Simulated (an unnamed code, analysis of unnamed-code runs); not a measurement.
# SiO2 (P3_121): V_Si-H, q = +1

Wanted: the geometry of V_Si-H at charge +1 in SiO2 (P3_121), and the states that it brings. We take a cell of 72 host atoms with 1 Si taken out and 1 H put in.

Calculated with the unnamed code; plane-wave PAW DFT, PBE; relaxation and single points of a defect supercell at fixed charge in a uniform background.

**1. The structure**

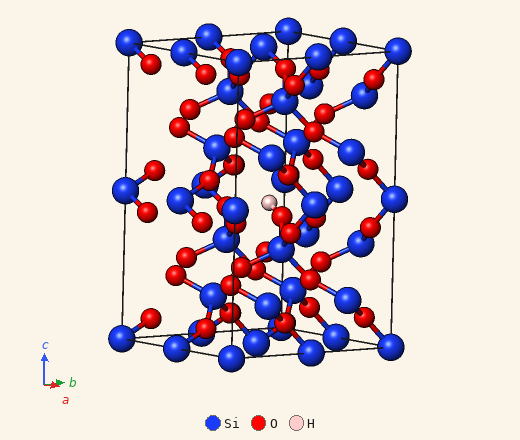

The starting structure, seen slightly off an axis (silicon blue, oxygen red, hydrogen pink). Bonds to atoms that aren't drawn are left out. Some periodic images of atoms are drawn too.

The cell holds 72 atoms: 23 Si, 48 O and 1 H. Its edges and angles: a = 10.042 Å, b = 10.042 Å, c = 11.019 Å, α = 90.0°, β = 90.0°, γ = 120.0°. It derives from SiO2 (space group P3_121). Nearest the centre at fractional (0.262, 0.262, 0.500): H72 at 0.65 Å, O13 at 1.63 Å, O9 at 1.63 Å, O4 at 1.63 Å, O15 at 1.63 Å, Si11 at 3.12 Å, Si29 at 3.12 Å, Si2 at 3.12 Å. The cell carries charge +1.

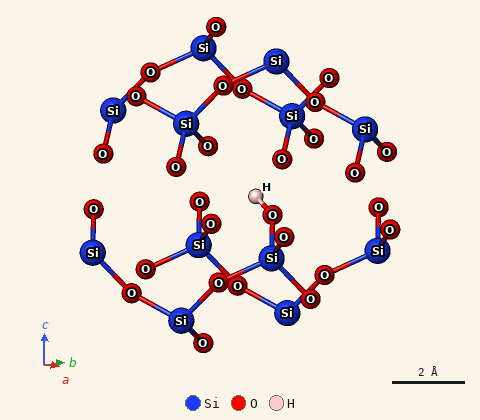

The atoms within 5 Å of the centre.

Coordinates:

```xyz
72
Lattice="10.0416 0.0000 0.0000 -5.0208 8.6963 0.0000 0.0000 0.0000 11.0185" Properties=species:S:1:pos:R:3 pbc="T T T"
Si    1.3143    2.2764    0.0000
Si   -1.1961    2.0718    3.6728
Si    2.3923    0.0000    1.8364
O     0.2443    1.8021    4.3769
O     0.8276    3.6586    0.7041
O    -1.0719    3.2356    2.5405
O     1.4385    1.1126    1.1323
O     3.3380    0.6895    2.9687
O     2.7547    2.5461    4.8051
Si   -1.1961    2.0718    9.1821
Si    2.3923    0.0000    7.3457
O     0.2443    1.8021    9.8862
O     0.8276    3.6586    6.2134
O    -1.0719    3.2356    8.0498
O     1.4385    1.1126    6.6416
O     3.3380    0.6895    8.4780
O     2.7547    2.5461   10.3144
Si   -1.1961    6.6245    0.0000
Si   -3.7065    6.4199    3.6728
Si   -0.1181    4.3481    1.8364
O    -2.2661    6.1502    4.3769
O    -1.6828    8.0068    0.7041
O    -3.5823    7.5837    2.5405
O    -1.0719    5.4607    1.1323
O     0.8276    5.0376    2.9687
O     0.2443    6.8942    4.8051
Si   -1.1961    6.6245    5.5093
Si   -3.7065    6.4199    9.1821
Si   -0.1181    4.3481    7.3457
O    -2.2661    6.1502    9.8862
O    -1.6828    8.0068    6.2134
O    -3.5823    7.5837    8.0498
O    -1.0719    5.4607    6.6416
O     0.8276    5.0376    8.4780
O     0.2443    6.8942   10.3144
Si    6.3351    2.2764    0.0000
Si    3.8247    2.0718    3.6728
Si    7.4131    0.0000    1.8364
O     5.2651    1.8021    4.3769
O     5.8484    3.6586    0.7041
O     3.9489    3.2356    2.5405
O     6.4593    1.1126    1.1323
O     8.3588    0.6895    2.9687
O     7.7755    2.5461    4.8051
Si    6.3351    2.2764    5.5093
Si    3.8247    2.0718    9.1821
Si    7.4131    0.0000    7.3457
O     5.2651    1.8021    9.8862
O     5.8484    3.6586    6.2134
O     3.9489    3.2356    8.0498
O     6.4593    1.1126    6.6416
O     8.3588    0.6895    8.4780
O     7.7755    2.5461   10.3144
Si    3.8247    6.6245    0.0000
Si    1.3143    6.4199    3.6728
Si    4.9027    4.3481    1.8364
O     2.7547    6.1502    4.3769
O     3.3380    8.0068    0.7041
O     1.4385    7.5837    2.5405
O     3.9489    5.4607    1.1323
O     5.8484    5.0376    2.9687
O     5.2651    6.8942    4.8051
Si    3.8247    6.6245    5.5093
Si    1.3143    6.4199    9.1821
Si    4.9027    4.3481    7.3457
O     2.7547    6.1502    9.8862
O     3.3380    8.0068    6.2134
O     1.4385    7.5837    8.0498
O     3.9489    5.4607    6.6416
O     5.8484    5.0376    8.4780
O     5.2651    6.8942   10.3144
H     1.8994    2.4009    5.2620
```

The host's dielectric constants go in as inputs: (2.49, 2.49, 2.52) for the electrons alone, (4.64, 4.64, 4.86) with the ions, computed on the host (DFPT, PBEsol, on the r2SCAN cell), and a cell off the functional's own equilibrium shifts the ionic part.

The cell's shortest repeat is 10.0 Å.

The total moment is held at 2 μB.

**2. Relaxing the atoms, PBE**

Each atom starts 0.05 Å or so off its site in a random direction. Forces are taken at the zone centre alone. The cell holds 1 electron fewer than the neutral one, with a uniform background that keeps it neutral on the whole. The moment is locked at 2 μB to get this spin state; other moments, where tried, are runs of their own.

qp1_M2.relax_smeared/input.yaml reads:

```yaml
crystal:
  lattice:
    - [5.02080606, 0.0, 0.0]
    - [-2.51040303, 4.34814559, 0.0]
    - [0.0, 0.0, 5.50925012]
  atoms:
    - { symbol: Si, position: [0.52352922, 0.52352922, 0.0] }
    - { symbol: Si, position: [0.0, 0.47647078, 0.66666667] }
    - { symbol: Si, position: [0.47647078, 0.0, 0.33333333] }
    - { symbol: O, position: [0.2558748, 0.41444797, 0.79447018] }
    - { symbol: O, position: [0.58555203, 0.84142683, 0.12780351] }
    - { symbol: O, position: [0.15857317, 0.7441252, 0.46113685] }
    - { symbol: O, position: [0.41444797, 0.2558748, 0.20552982] }
    - { symbol: O, position: [0.7441252, 0.15857317, 0.53886315] }
    - { symbol: O, position: [0.84142683, 0.58555203, 0.87219649] }
  supercell: [2, 2, 2]
  defects:
    - { vacancy: 9 }
    - { interstitial: { symbol: H, position: [0.327192, 0.276084, 0.477557] } }
total_charge: 1
basis:
  ecutwfc: 420
  xc_grid: 2
hamiltonian:
  xc: pbe
  pseudopotentials: { kind: paw, paw: { folder: soft_1 } }
kpoints:
  mp_grid: { grid: [1, 1, 1] }
magnetization:
  spin_polarized: true
  initial_magnetization: 2
  spin_locking: { lock_magnetization: hard }
scf:
  occupations: { method: fermi_dirac, width: 0.01 }
  max_iter: 60
output:
  forces: true
  charged_corrections:
    epsilon: [2.49, 2.49, 2.52]
    static_epsilon: [4.64, 4.64, 4.86]
    defect_position: [0.261765, 0.261765, 0.5]
relax:
  f_tol: 0.01
  max_steps: 80
  random_displacement: { amplitude: 0.05, seed: 6447 }
checkpoint:
  write: "../qp1_M2.relax_smeared.run"
  compress: false
  write_wavefunctions: true
  write_every: 100000
```

Command:

```sh
$ dft run input.yaml --threads 4 --pin off --max-ram 7536MiB --backend cpu --events-out ev --progress --plain --runs-dir out
```

Numbers of over 12 decimals in the logs are rounded to 6 here.

Output:

```text
[... repeated set-up lines and file paths are left out, and long positions are rounded to six places ...]
Engine: dft, aarch64-unknown-linux-gnu
Pseudopotentials: kind: paw
Pseudopotential: Si, paw, valence charge 4, recommended cutoff 420 eV (normal), soft_1/Si.paw
Pseudopotential: O, paw, valence charge 6, recommended cutoff 420 eV (normal), soft_1/O.paw
Pseudopotential: H, paw, valence charge 1, recommended cutoff 420 eV (normal), soft_1/H.paw
Functional definition: PBE
  parameter kappa = 0.804
  parameter beta = 0.066725
  exchange = pbe_x(kappa = kappa, mu = beta*pi^2/3)
  correlation = pbe_c(beta = beta)
Crystal: 72 atoms, lattice volume = 962.188 Å³
Basis set: ecut = 420 eV, 18793 PW (Γ), exchange–correlation on 144×144×150 points (8 copies of the dense FFT grid, shifted against one another)
Bands: 263, of which v1, the nominal top of the filled ones, is band 190 counted from 1 (189 counted from 0)
Symmetry: 1 space group operations
k-points: 1
Non-local potential: Si, projectors of the file, l = 0: 2, l = 1: 2, l = 2: 1
Non-local potential: O, projectors of the file, l = 0: 2, l = 1: 2, l = 2: 1
Non-local potential: H, projectors of the file, l = 0: 2, l = 1: 1
PAW form: soft (Blöchl's): semilocal exchange-correlation on the pseudo side does not see the compensation charge
PAW one-centre angular grid: Si, 110 points (default); XC on 64 Gauss nodes
PAW one-centre angular grid: O, 110 points (default); XC on 64 Gauss nodes
PAW one-centre angular grid: H, 110 points (default); XC on 64 Gauss nodes
Initial density: superposition of atomic densities (chi_scale 0.1, normalization cell, long waves kept (reshape's long-wave potential 0.24 eV rms))
Starting moments: Σ|m| = 2 μB on 72 of 72 sites
Initial wavefunctions: pseudopotential atomic-orbital guess
Functional: x = pbe(κ = 0.804, μ = 0.219515), c = pbe(β = 0.066725)
SCF iter   1: F=—  HF=-41987.050878 eV  |F-HF|=—  |Δ(HF+E_count)|=         —  Δρ=7.34e-2 (↑6.67e-2 ↓7.34e-2)  dr2=1.76e2  dr2_m=1.65e0  M=2.000 μB ∫|m|=2.086 μB  β_m=0.30  ethr=3.10e-3  ⟨swp⟩=6.0  Hψ=2348  notcnv=0  defer=70
preconditioner: auto → Resta (q_TF=auto, 2.337 Å⁻¹)  ε∞=2.7  [insulator: Δε(μ)=0.060 eV  Ē_g=17.646 eV  σ=0.010 eV  W_gap=0.91  n_scr=212 (ndim 8)  ℏωp=23.3 eV  f_vac=0.017  D(μ)=15.19/eV (n_scr^D=70)  ε∞_Penn≈2.7]
spin=Collinear: Resta preconditioning applied to the charge; magnetization (m = ρ↑ − ρ↓) channel mixes plain (no charge-response kernel on spin).
SCF iter   2: F=—  HF=-41955.903125 eV  |F-HF|=—  |Δ(HF+E_count)|=    3.11e1  Δρ=4.83e-2 (↑3.79e-2 ↓4.83e-2)  dr2=8.03e1  dr2_m=1.26e0  M=2.000 μB ∫|m|=2.091 μB  β_m=0.35  ethr=3.10e-3  ⟨swp⟩=3.0  Hψ=1016  notcnv=0  defer=130
SCF iter   3: F=—  HF=-41950.633200 eV  |F-HF|=—  |Δ(HF+E_count)|=    5.27e0  Δρ=3.88e-2 (↑2.64e-2 ↓3.88e-2)  dr2=4.17e1  dr2_m=1.11e0  M=2.000 μB ∫|m|=2.124 μB  β_m=0.32  ethr=3.10e-3  ⟨swp⟩=4.0  Hψ=1013  notcnv=0  defer=134
SCF iter   4: F=—  HF=-41946.929462 eV  |F-HF|=—  |Δ(HF+E_count)|=    3.70e0  Δρ=2.96e-2 (↑2.03e-2 ↓2.96e-2)  dr2=3.67e1  dr2_m=4.13e-1  M=2.000 μB ∫|m|=2.154 μB  β_m=0.42  ethr=3.10e-3  ⟨swp⟩=3.0  Hψ=1010  notcnv=0  defer=130
SCF iter   5: F=—  HF=-41945.621687 eV  |F-HF|=—  |Δ(HF+E_count)|=    1.31e0  Δρ=2.64e-2 (↑1.73e-2 ↓2.64e-2)  dr2=2.33e1  dr2_m=5.65e-1  M=2.000 μB ∫|m|=2.142 μB  β_m=0.42  ethr=3.10e-3  ⟨swp⟩=3.0  Hψ=918  notcnv=0  defer=130
SCF iter   6: F=—  HF=-41946.848995 eV  |F-HF|=—  |Δ(HF+E_count)|=    1.23e0  Δρ=3.01e-2 (↑2.09e-2 ↓3.01e-2)  dr2=3.50e1  dr2_m=5.55e-1  M=2.000 μB ∫|m|=2.175 μB  β_m=0.30  ethr=3.10e-3  ⟨swp⟩=2.0  Hψ=866  notcnv=0  defer=130
SCF iter   7: F=—  HF=-41946.868709 eV  |F-HF|=—  |Δ(HF+E_count)|=   1.97e-2  Δρ=3.02e-2 (↑1.97e-2 ↓3.02e-2)  dr2=3.62e1  dr2_m=5.36e-1  M=2.000 μB ∫|m|=2.186 μB  β_m=0.36  ethr=3.10e-3  ⟨swp⟩=3.0  Hψ=813  notcnv=0  defer=130
SCF iter   8: F=—  HF=-41945.335311 eV  |F-HF|=—  |Δ(HF+E_count)|=    1.53e0  Δρ=2.17e-2 (↑1.31e-2 ↓2.17e-2)  dr2=1.83e1  dr2_m=3.46e-1  M=2.000 μB ∫|m|=2.186 μB  β_m=0.29  ethr=3.10e-3  ⟨swp⟩=2.0  Hψ=769  notcnv=0  defer=130
SCF iter   9: F=—  HF=-41945.023777 eV  |F-HF|=—  |Δ(HF+E_count)|=   3.12e-1  Δρ=2.04e-2 (↑1.25e-2 ↓2.04e-2)  dr2=1.62e1  dr2_m=3.20e-1  M=2.000 μB ∫|m|=2.207 μB  β_m=0.37  ethr=3.10e-3  ⟨swp⟩=1.5  Hψ=503  notcnv=0  defer=130
SCF iter  10: F=—  HF=-41944.442513 eV  |F-HF|=—  |Δ(HF+E_count)|=   5.81e-1  Δρ=6.65e-3 (↑5.43e-3 ↓6.65e-3)  dr2=1.07e0  dr2_m=1.48e-1  M=2.000 μB ∫|m|=2.556 μB  β_m=0.55  ethr=3.10e-3  ⟨swp⟩=2.0  Hψ=505  notcnv=0  defer=130
SCF iter  11: F=—  HF=-41944.417677 eV  |F-HF|=—  |Δ(HF+E_count)|=   2.48e-2  Δρ=6.81e-3 (↑3.42e-3 ↓6.81e-3)  dr2=6.30e-1  dr2_m=1.51e-1  M=2.000 μB ∫|m|=2.724 μB  β_m=0.37  ethr=2.80e-4  ⟨swp⟩=2.5  Hψ=517  notcnv=0  defer=130
SCF iter  12: F=—  HF=-41944.503771 eV  |F-HF|=—  |Δ(HF+E_count)|=   8.61e-2  Δρ=8.97e-3 (↑8.97e-3 ↓4.75e-3)  dr2=1.08e0  dr2_m=2.61e-1  M=2.000 μB ∫|m|=3.116 μB  β_m=0.14  ethr=1.66e-4  ⟨swp⟩=3.0  Hψ=709  notcnv=0  defer=130
SCF iter  13: F=—  HF=-41944.495682 eV  |F-HF|=—  |Δ(HF+E_count)|=   8.09e-3  Δρ=5.76e-3 (↑5.76e-3 ↓3.51e-3)  dr2=5.02e-1  dr2_m=1.22e-1  M=2.000 μB ∫|m|=3.097 μB  β_m=0.18  ethr=1.66e-4  ⟨swp⟩=3.0  Hψ=666  notcnv=0  defer=130
SCF iter  14: F=—  HF=-41944.547781 eV  |F-HF|=—  |Δ(HF+E_count)|=   5.21e-2  Δρ=6.06e-3 (↑2.33e-3 ↓6.06e-3)  dr2=3.81e-1  dr2_m=1.31e-1  M=2.000 μB ∫|m|=3.479 μB  β_m=0.35  ethr=1.32e-4  ⟨swp⟩=3.0  Hψ=810  notcnv=0  defer=130
SCF iter  15: F=—  HF=-41944.596299 eV  |F-HF|=—  |Δ(HF+E_count)|=   4.85e-2  Δρ=4.88e-3 (↑4.88e-3 ↓4.76e-3)  dr2=5.51e-1  dr2_m=1.31e-1  M=2.000 μB ∫|m|=3.415 μB  β_m=0.17  ethr=1.00e-4  ⟨swp⟩=2.5  Hψ=809  notcnv=0  defer=130
SCF iter  16: F=—  HF=-41944.614329 eV  |F-HF|=—  |Δ(HF+E_count)|=   1.80e-2  Δρ=4.86e-3 (↑4.86e-3 ↓3.69e-3)  dr2=4.32e-1  dr2_m=1.03e-1  M=2.000 μB ∫|m|=3.509 μB  β_m=0.26  ethr=1.00e-4  ⟨swp⟩=2.0  Hψ=560  notcnv=0  defer=130
SCF iter  17: F=—  HF=-41944.611736 eV  |F-HF|=—  |Δ(HF+E_count)|=   2.59e-3  Δρ=2.42e-3 (↑1.86e-3 ↓2.42e-3)  dr2=1.24e-1  dr2_m=1.83e-2  M=2.000 μB ∫|m|=3.557 μB  β_m=0.29  ethr=1.00e-4  ⟨swp⟩=2.5  Hψ=824  notcnv=0  defer=130
SCF iter  18: F=—  HF=-41944.609910 eV  |F-HF|=—  |Δ(HF+E_count)|=   1.83e-3  Δρ=2.99e-3 (↑1.84e-3 ↓2.99e-3)  dr2=1.25e-1  dr2_m=3.45e-2  M=2.000 μB ∫|m|=3.509 μB  β_m=0.28  ethr=3.25e-5  ⟨swp⟩=2.5  Hψ=713  notcnv=0  defer=130
SCF iter  19: F=—  HF=-41944.608524 eV  |F-HF|=—  |Δ(HF+E_count)|=   1.39e-3  Δρ=1.87e-3 (↑1.87e-3 ↓1.81e-3)  dr2=6.47e-2  dr2_m=2.04e-2  M=2.000 μB ∫|m|=3.529 μB  β_m=0.64  ethr=3.25e-5  ⟨swp⟩=2.0  Hψ=404  notcnv=0  defer=130
[...]
relax step  16: F+E_penalty+E_count = -41947.51359039 eV  Δ(F+E_penalty+E_count) = -5.546e-4 eV  max|allowed force component| = 2.675e-2 eV/Å  Δτ_max = 0.0266 Å  (17 SCF iters, accepted)
relax step  17: F+E_penalty+E_count = -41947.51381593 eV  Δ(F+E_penalty+E_count) = -2.255e-4 eV  max|allowed force component| = 1.127e-2 eV/Å  Δτ_max = 0.0099 Å  (13 SCF iters, accepted)
SCF iter   1: F=—  HF=-41947.514039 eV  |F-HF|=—  |Δ(HF+E_count)|=         —  Δρ=4.68e-4 (↑4.68e-4 ↓2.49e-4)  dr2=9.65e-4  dr2_m=6.96e-4  M=2.000 μB ∫|m|=3.815 μB  β_m=0.30  ethr=2.36e-6  ⟨swp⟩=5.0  Hψ=1358  notcnv=0  defer=130
SCF iter   2: F=—  HF=-41947.514261 eV  |F-HF|=—  |Δ(HF+E_count)|=   2.23e-4  Δρ=3.25e-4 (↑3.25e-4 ↓2.07e-4)  dr2=6.11e-4  dr2_m=3.83e-4  M=2.000 μB ∫|m|=3.814 μB  β_m=0.55  ethr=2.54e-7  ⟨swp⟩=2.0  Hψ=800  notcnv=0  defer=130
SCF iter   3: F=—  HF=-41947.514681 eV  |F-HF|=—  |Δ(HF+E_count)|=   4.19e-4  Δρ=5.54e-4 (↑1.56e-4 ↓5.54e-4)  dr2=5.08e-3  dr2_m=6.63e-4  M=2.000 μB ∫|m|=3.817 μB  β_m=0.30  ethr=1.61e-7  ⟨swp⟩=2.0  Hψ=713  notcnv=0  defer=130  recentre
SCF iter   4: F=—  HF=-41947.514531 eV  |F-HF|=—  |Δ(HF+E_count)|=   1.50e-4  Δρ=1.43e-4 (↑1.21e-4 ↓1.43e-4)  dr2=3.26e-4  dr2_m=8.56e-5  M=2.000 μB ∫|m|=3.815 μB  β_m=0.32  ethr=1.61e-7  ⟨swp⟩=2.0  Hψ=684  notcnv=0  defer=130
SCF iter   5: F=—  HF=-41947.514581 eV  |F-HF|=—  |Δ(HF+E_count)|=   5.01e-5  Δρ=3.65e-5 (↑3.55e-5 ↓3.65e-5)  dr2=1.94e-5  dr2_m=3.47e-6  M=2.000 μB ∫|m|=3.814 μB  β_m=0.38  ethr=8.59e-8  ⟨swp⟩=2.0  Hψ=682  notcnv=0  defer=130
SCF iter   6: F=—  HF=-41947.513958 eV  |F-HF|=—  |Δ(HF+E_count)|=   6.23e-4  Δρ=2.03e-5 (↑2.03e-5 ↓1.91e-5)  dr2=6.49e-6  dr2_m=1.33e-6  M=2.000 μB ∫|m|=3.815 μB  β_m=0.42  ethr=5.11e-9  ⟨swp⟩=2.0  Hψ=678  notcnv=0  defer=130
SCF iter   7: F=—  HF=-41947.513959 eV  |F-HF|=—  |Δ(HF+E_count)|=   9.36e-7  Δρ=5.57e-6 (↑4.26e-6 ↓5.57e-6)  dr2=5.63e-7  dr2_m=6.20e-8  M=2.000 μB ∫|m|=3.814 μB  β_m=0.40  ethr=1.71e-9  ⟨swp⟩=2.0  Hψ=701  notcnv=0  defer=130
SCF iter   8: F=—  HF=-41947.513959 eV  |F-HF|=—  |Δ(HF+E_count)|=   4.40e-8  Δρ=3.18e-6 (↑2.32e-6 ↓3.18e-6)  dr2=1.07e-7  dr2_m=3.79e-8  M=2.000 μB ∫|m|=3.814 μB  β_m=0.59  ethr=1.48e-10  ⟨swp⟩=2.0  Hψ=684  notcnv=0  defer=130
iter 9 did not close the SCF: its close was put off for a magnetic moment that had not settled (scf_convergence_deferred on its scf_iter line)
SCF iter   9: F=-41947.513959 eV  HF=-41947.513959 eV  |F-HF|=1.72e-8  |Δ(HF+E_count)|=   8.92e-8  Δρ=2.06e-6 (↑1.42e-6 ↓2.06e-6)  dr2=5.83e-8  dr2_m=1.25e-8  M=2.000 μB ∫|m|=3.814 μB  β_m=0.62  ethr=2.63e-11  ⟨swp⟩=4.0  Hψ=1369  notcnv=0
SCF iter  10: F=-41947.513959 eV  HF=-41947.513959 eV  |F-HF|=2.07e-8  |Δ(HF+E_count)|=   1.91e-8  Δρ=1.63e-6 (↑9.97e-7 ↓1.63e-6)  dr2=3.59e-8  dr2_m=6.76e-9  M=2.000 μB ∫|m|=3.814 μB  ethr=1.53e-11  ⟨swp⟩=2.0  Hψ=1679  notcnv=0
SCF 18 converged in 10 iterations: F = -41947.513959 eV  dr2 = 3.59e-8
relax step  18: F+E_penalty+E_count = -41947.51395920 eV  Δ(F+E_penalty+E_count) = -1.433e-4 eV  max|allowed force component| = 6.127e-3 eV/Å  Δτ_max = 0.0080 Å  (10 SCF iters, accepted)
NSCF: frozen V_eff on 1 k-points
the band table was solved once a step of the walk had ended and its energy, with any forces and stress, was formed, with the checks that follow a solve (2599 applications of the Hamiltonian). They found nothing against the state; [...]
SCF converged after 10 iterations
Stability checked in part: among states of this total moment the steps that led to this state did not find it unstable. No probe was made; neither looks for a lower state of another moment (fixed_total_moment; see scf.lower_state_search)
Magnetization: 2.0000 μB (191.0000 up, 189.0000 down)
Absolute magnetization: 3.8350 μB (∫|ρ↑−ρ↓|, with the PAW one-centre terms)
Spin contamination: 0.9871 ħ² per cell (⟨S²⟩ above its minimum at these occupations)
Per-site moments (μB) at R_I (Å): [(-7.340787234660563e-5, 0.669942), (-0.00315022, 0.666394), (-3.512147968563304e-5, 0.670381), [... 69 left out ...]
Free energy (F): -41947.513959 eV
Harris-Foulkes:  -41947.513959 eV  (|F-HF|=2.07e-8)
Internal energy: -41947.513959 eV  (E = F + TS)
E sigma→0 (E₀):  -41947.513959 eV
Entropy (-TS):   -0.000000 eV (-0.000 meV/atom)
Fermi energy:    1.886388 (↑ 2.044780, ↓ 1.883032) eV
--- Per-component energies (eV) ---
  E_band       = -1911.688054
  E_kinetic    = 9234.786420
  E_local      = -24183.501624  (includes V_loc(G=0)·N_el)
  E_nonlocal   = 3011.586662
  E_hartree    = 8852.446188
  E_xc         = -4750.198606
  E_vxc        = -5503.849528  (∫ρ·V_xc dr)
  E_paw        = -19623.124053  (= ΣΔE_a)
  E_vpaw       = -2175.640270  (= ΣTr[D̂ρ^β])
  E_aug_tail   = 0.038828  (compensation charges beyond the density's cutoff)
  E_ewald      = -14489.547775
  E_smearing   = -0.000000  (= −TS)
  E_closure    = -0.000000  (closes the sum)
  E_deformation_potential = 10.963742  (in the stress; not in F)
  Σ components = -41947.513959   (vs F -41947.513959, Δ=0.00e0)
--- Forces (eV/Å), atoms counted from 1 ---
  atom   1  Si     0.00116021     0.00375621    -0.00272347
  atom   2  Si    -0.00153381    -0.00347299     0.00165944
  [... 1 atom left out ...]
  atom   4  O     -0.00612702    -0.00063503    -0.00200316
  [... 3 atoms left out ...]
  atom   8  O     -0.00317915     0.00058452    -0.00107470
  atom   9  O      0.00088956     0.00022522     0.00017501
  [... 1 atom left out ...]
  atom  11  Si     0.00188995     0.00112605     0.00038003
  [... 1 atom left out ...]
  atom  13  O      0.00194940    -0.00028029     0.00169106
  [... 1 atom left out ...]
  atom  15  O     -0.00063451     0.00177986    -0.00132734
  [... 13 atoms left out ...]
  atom  29  Si    -0.00125654    -0.00000489    -0.00206435
  [... 7 atoms left out ...]
  atom  37  Si     0.00126981    -0.00086469     0.00512243
  [... 34 atoms left out ...]
  atom  72  H      0.00476207    -0.00067942     0.00015154
  max |Σ_I F_I| component: 3.58e-5 eV/Å
--- Charged-cell corrections in eV (Makov–Payne, q = +1.000 e, ε = [4.640, 4.640, 4.860]) ---
  F (periodic)     = -41947.513959  (uncorrected; the corrections below are reported, never added to it)
  E_corr1          = +0.439665  (monopole, q²α_M/2ε̄L, of the cell on which ε is isotropic)
  F Makov-Payne    = -41947.074294  (F + E_corr1; no measured alignment; for a localised charge, not one spread in a band: unchecked)
  no potential alignment in this run, which stands beside a crystal: run the host's input off dft write-host-input, and read the two finished runs by dft place-levels (neither reads a slab, a wire or a sheet, whose cell leaves a vacuum)
--- Band table (eV) ---
  k-point 0 ↑: bands = ["-17.5056", "-17.2158", "-17.1177", "-17.0807", [... 255 left out ...] "13.3346", "13.3714", "13.4123", "13.4368"]
  k-point 0 ↓: bands = ["-17.4846", "-17.2021", "-17.0680", "-17.0435", [... 255 left out ...] "13.3622", "13.3880", "13.4292", "13.4515"]
--- Relaxed structure (18 steps of the walk, 17 accepted, 0 SCFs on fresh bases) ---
  F+E_penalty+E_count = -41947.51395920 eV   max|allowed force component| = 6.127e-3 eV/Å
  atoms:
    - { symbol: Si, position: [0.260846, 0.260913, 0.002553] }
    - { symbol: Si, position: [-0.001972, 0.244400, 0.335939] }
    [... 1 atom left out ...]
    - { symbol: O, position: [0.132465, 0.218402, 0.404336] }
    [... 3 atoms left out ...]
    - { symbol: O, position: [0.367040, 0.071479, 0.271483] }
    - { symbol: O, position: [0.423755, 0.285622, 0.444263] }
    [... 1 atom left out ...]
    - { symbol: Si, position: [0.244323, 0.000266, 0.668145] }
    [... 1 atom left out ...]
    - { symbol: O, position: [0.281571, 0.440827, 0.544437] }
    [... 1 atom left out ...]
    - { symbol: O, position: [0.225074, 0.141363, 0.603073] }
    [... 13 atoms left out ...]
    - { symbol: Si, position: [0.232132, 0.499765, 0.668987] }
    [... 7 atoms left out ...]
    - { symbol: Si, position: [0.497938, 0.228083, 0.334874] }
    [... 34 atoms left out ...]
    - { symbol: H, position: [0.321975, 0.277750, 0.430794] }
```

Run time: 5.6 min. Hardware: 4 threads of Arm Neoverse V1, shared host; peak memory 1.7 GiB.

[end of part 1 of 2]

[Logs are printed without paths, hosts, clocks, repeated set-up lines and the standing remarks that a program may print on its own settings, such as how far it seeks lower states.]

[Hosts, paths, dates, database ids (printed as entryN), source tags and the programs' standing remarks are cut or masked in the printed files.]

[A defect's name tells the site on which it was built; relaxed atoms can leave that site.]

[For some hosts the program warned that the k-mesh of the response run may be too coarse for force constants and the static dielectric constant; such warnings are not shown here.]
